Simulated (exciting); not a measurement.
# Ag L₃-edge absorption of AgI, all-electron BSE, part 3 of 3

Aim: the Ag L₃ absorption edge of AgI with the electron–hole interaction treated explicitly, and what each term of the kernel does.

exciting sodium; X-ray absorption, core-level Bethe-Salpeter equation, exchange and statically screened direct term, Tamm-Dancoff, all-electron LAPW+lo LDA.

So far. Step 5 (Independent particles): Maxima (height): 16.1 eV (1.07). Against the singlet run the r.m.s. difference is 20 %. Moving the earlier curve by +2.0 eV leaves 9 %. The highest maximum lies at 16.1 eV (1.07), against 14.5 eV (1.00). Step 6 (Exchange alone): Maxima (height): 16.1 eV (1.07). The spectrum is that of the independent-particle run within 1 %.

### Step 7. Shipped basis

Changed against the first singlet run: added local orbitals (Ha) from 0.9 to none.

The input, input.xml:

```
<input>
  <title>AgI</title>
  <structure speciespath="." autormt="false" epslat="1.0e-5">
    <crystal>
      <basevect>8.2198815625 0.0000000000 0.0000000000</basevect>
      <basevect>0.0000000000 8.3079295718 0.0000000000</basevect>
      <basevect>-0.3162022032 0.0000000000 11.5175254590</basevect>
    </crystal>
    <species speciesfile="I.xml" rmt="2.300">
      <atom coord="0.2815470000 0.2500000000 0.7413500000"/>
      <atom coord="0.7184530000 0.7500000000 0.2586500000"/>
    </species>
    <species speciesfile="Ag.xml" rmt="2.300">
      <atom coord="0.8188630000 0.7500000000 0.7767440000"/>
      <atom coord="0.1811370000 0.2500000000 0.2232560000"/>
    </species>
  </structure>
  <groundstate do="skip" xctype="LDA_PW" ngridk="4 3 3" rgkmax="7" gmaxvr="14" nempty="8" swidth="0.001" maxscl="100" epsengy="1e-5"/>
  <xs xstype="BSE" ngridk="3 3 2" ngridq="3 3 2" vkloff="0.097 0.273 0.493" rgkmax="7" nempty="43" gqmax="3" lmaxapwwf="5" lmaxemat="3" broad="0.04410" tevout="true">
    <energywindow intv="120.201 121.818" points="439"/>
    <screening screentype="full" nempty="72"/>
    <BSE xas="true" xasspecies="2" xasatom="1" xasedge="L3" bsetype="singlet" nstlxas="1 39"/>
    <qpointset>
      <qpoint>0 0 0</qpoint>
    </qpointset>
    <plan>
      <doonly task="xsgeneigvec"/>
      <doonly task="writepmatxs"/>
      <doonly task="scrgeneigvec"/>
      <doonly task="scrwritepmat"/>
      <doonly task="screen"/>
      <doonly task="scrcoulint"/>
    </plan>
  </xs>
</input>
```

The input, input.xml for the exchange start (cutoff and plan only):

```
  gqmax="2"
  <plan>
    <doonly task="exccoulint"/>
  </plan>
```

The input, input.xml for the last start (plan only):

```
  <plan>
    <doonly task="bse"/>
  </plan>
```

Run with:

```
OMP_NUM_THREADS=1 mpirun -n 4 exciting
OMP_NUM_THREADS=1 mpirun -n 4 exciting
OMP_NUM_THREADS=4 exciting
```

Numbers of over 12 decimals in the logs are rounded to 6 here.

What it wrote:

```text
| EXCITING SODIUM started for task xsgeneigvec ( 301)                          =
One-shot GS runs for BSE calculations
One-shot GS runs for k+qmt/2 grids
Info(xsgeneigvec): Generating eigenvectors for Q-point      1
Info(xsgeneigvec): Generation of eigenvectors finished
| EXCITING SODIUM started for task writepmatxs ( 320)                          =
Info(writepmatxs): Momentum matrix elements finished
| EXCITING SODIUM started for task scrgeneigvec ( 401)                         =
One-shot GS runs for BSE calculations
One-shot GS runs for k+qmt/2 grids
[...]
Info(setup_bse_block): Setting up RR part of hamiltonian
Info(setup_bse_block): Singlet spin state
Info(bse): Diagonalizing RR Hamiltonian (TDA)
Info(bse): Invoking Lapack routine ZHEEVR
      2808 eigen solutions found in the interval:
         i1=       1 i2=    2808
Info(bse): Writing excition energies and oscillator strengths to text file.
Info(makespectrum_dist): Making spectrum using formula for coupling with time reversed AR basis.
Info(makespectrum_dist): Using formalism for vanishing momentum transfer.
Info(writederived): Writing quantities derived from the macroscopic dielectric function.
Info(bselauncher): Spectrum finished for iqmt=  1
Info(bselauncher): All done for BSE type singlet
```

It took 16 min on 4 MPI ranks of Intel Xeon at 2.50GHz (Skylake/Cascade Lake), shared host.

Wall time by task: xsgeneigvec 11 s, writepmatxs 13 s, scrgeneigvec 6.5 s, scrwritepmat 7.5 s, screen 2.7 min, scrcoulint 2.4 min, exccoulint 9.7 min, bse 31 s.

Against the singlet run the r.m.s. difference is 16 %. The highest maximum lies at 11.9 eV (0.83), against 14.5 eV (1.00). The linearised basis grows poor far above its energy parameter.

```
E (eV)  first run  this run
  -8.0       0.03      0.02
  -7.0       0.03      0.03
  -6.0       0.03      0.03
  -5.0       0.04      0.04
  -4.0       0.05      0.05
  -3.0       0.07      0.06
  -2.0       0.09      0.09
  -1.0       0.14      0.13
   0.0       0.25      0.23
   1.0       0.35      0.33
   2.0       0.42      0.40
   3.0       0.48      0.45
   4.0       0.68      0.62
   5.0       0.83      0.77
   6.0       0.85      0.77
   7.0       0.82      0.74
   8.0       0.84      0.75
   9.0       0.84      0.73
  10.0       0.87      0.75
  11.0       0.95      0.80
  12.0       0.99      0.83
  13.0       0.99      0.82
  14.0       1.00      0.81
  15.0       0.99      0.80
  16.0       0.92      0.74
  17.0       0.79      0.63
  18.0       0.72      0.56
  19.0       0.71      0.53
```

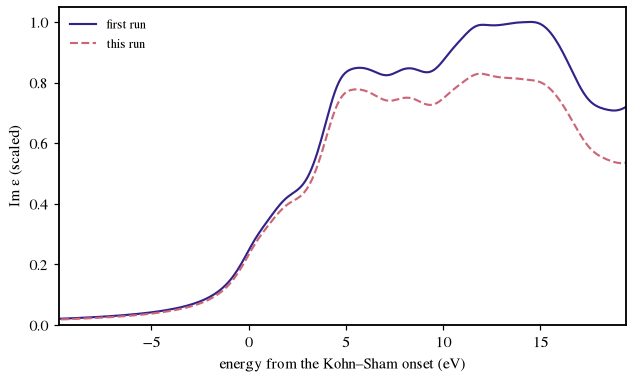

This run beside the first singlet run.

### Step 8. From independent particles to the full kernel

```
  level  curve passes 0.15 (eV)  highest maximum (eV)  its height
     IP                     0.4                  16.1        1.07
    RPA                     0.4                  16.1        1.07
singlet                    -0.9                  14.5        1.00
```

```
E (eV)    IP   RPA  singlet
  -7.0  0.02  0.02     0.03
  -6.0  0.03  0.03     0.03
  -5.0  0.03  0.03     0.04
  -4.0  0.04  0.04     0.05
  -3.0  0.05  0.05     0.07
  -2.0  0.06  0.06     0.09
  -1.0  0.08  0.08     0.14
   0.0  0.13  0.13     0.25
   1.0  0.21  0.21     0.35
   2.0  0.31  0.31     0.42
   3.0  0.34  0.34     0.48
   4.0  0.40  0.40     0.68
   5.0  0.56  0.56     0.83
   6.0  0.65  0.65     0.85
   7.0  0.67  0.67     0.82
   8.0  0.69  0.69     0.84
   9.0  0.73  0.73     0.84
  10.0  0.75  0.75     0.87
  11.0  0.80  0.80     0.95
  12.0  0.87  0.87     0.99
  13.0  0.91  0.91     0.99
  14.0  0.97  0.97     1.00
  15.0  1.03  1.03     0.99
  16.0  1.07  1.07     0.92
  17.0  1.03  1.03     0.79
  18.0  0.92  0.92     0.72
  19.0  0.87  0.87     0.71
```

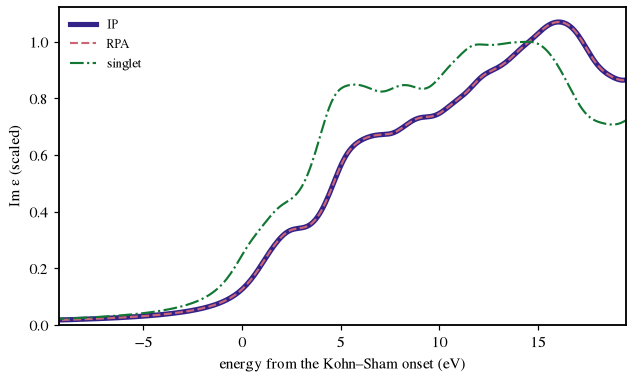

The spectrum at each level.

### Step 9. What came out

| Item | Value |
| --- | --- |
| absorber and edge | Ag L₃, atom 3 |
| surroundings | 3 I at 2.98 Å, 1 I at 3.18 Å and 2 I at 3.21 Å (distorted octahedral, site symmetry m) |
| first bright state | 0.24 eV from the Kohn–Sham onset, on this mesh |
| highest maximum | 14.5 eV |
| cost of the BSE run | 17 min on 4 MPI ranks of Intel Xeon at 2.50GHz (Skylake/Cascade Lake), shared host; the last task ran on as many threads |

In words: Is a core exciton bound? Undecided on this mesh: the first bright state (over 5 % of the brightest) lies at 0.24 eV from the Kohn–Sham onset and at -0.61 eV from the lowest bare transition of its own mesh. Changing the added local orbitals (Ha) from 0.9 to none alters the spectrum by 16 % r.m.s. Exchange alone changes the independent-particle spectrum by 0.0 % r.m.s. With 18 k points the binding energies are rough, and fine structure above the first lines is partly noise of the mesh. Exchange and the short-range direct term aren't converged in the kernel cutoff. The zero comes from the unshifted 4×3×3 ground-state mesh; it is exact only where the band minimum lies on that mesh. The conduction states carry no spin here, so the exchange coupling to the spinor core hole is only partly held. This core level is treated alone, with no coupling to its spin–orbit partner. The Kohn–Sham onset, 3283 eV, is no photon energy (tabulated edge of the element: 3351 eV): the scale needs a rigid shift. Bands and screening come from semilocal DFT, whose small gap overscreens. Vibrations and energy-dependent lifetimes are left out. The structure is a Materials Project entry, computed there, and may be a hypothetical form.

[Banner, clock and machine lines of the logs are left out without a mark of their own.]

[Logs are printed without paths, hosts, clocks, repeated set-up lines and the standing remarks that a program may print on its own settings, such as how far it seeks lower states.]

[Hosts, paths, dates, database ids (printed as entryN), source tags and the programs' standing remarks are cut or masked in the printed files.]
